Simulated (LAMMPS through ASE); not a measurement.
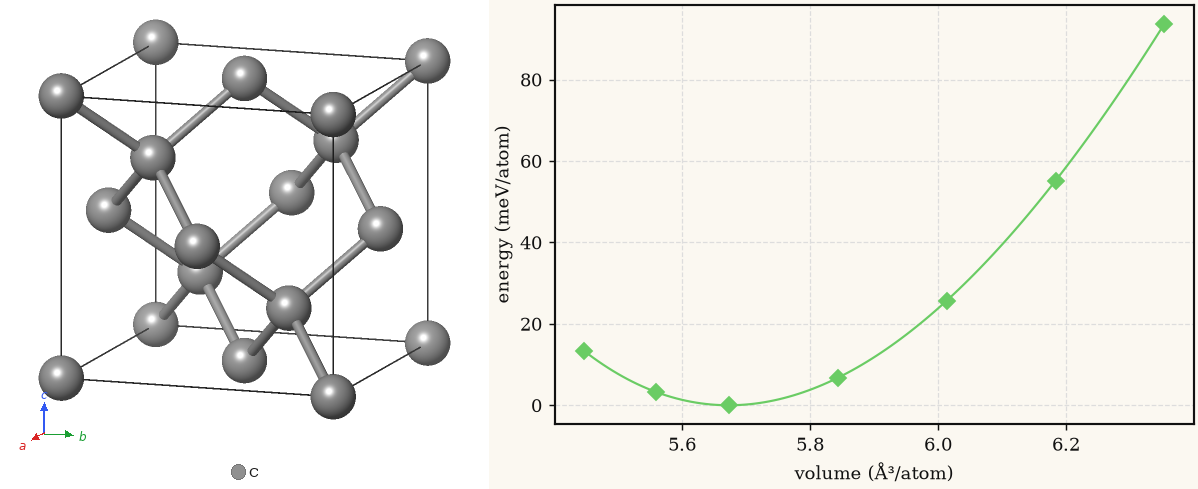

Plotted: energy against volume for C, space group Fd-3m (No. 227). The conventional cell is drawn beside the plot.

Cell as given: a = 3.567 Å, b = 3.567 Å, c = 3.567 Å, α = 90.00°, β = 90.00°, γ = 90.00°; 8 atoms.

Method: interatomic potential or force field; energies at scaled volumes of the given cell, shape and fractions fixed unless a setting frees them, counted from the fit's minimum, third-order Birch-Murnaghan fit (LAMMPS through ASE ASE 3.29.0, LAMMPS 22 Jul 2025 update 4).

method MEAM; potentials library.meam.

### Give the fitted equation-of-state parameters.

A third-order Birch–Murnaghan fit gives V0 = 5.67 Å³/atom, B0 = 444 GPa and B′ = 4.0.

Cost: the LAMMPS through ASE run behind this needed 0.92 s on one thread of Arm Neoverse V1. The host was shared, so the time is rough.
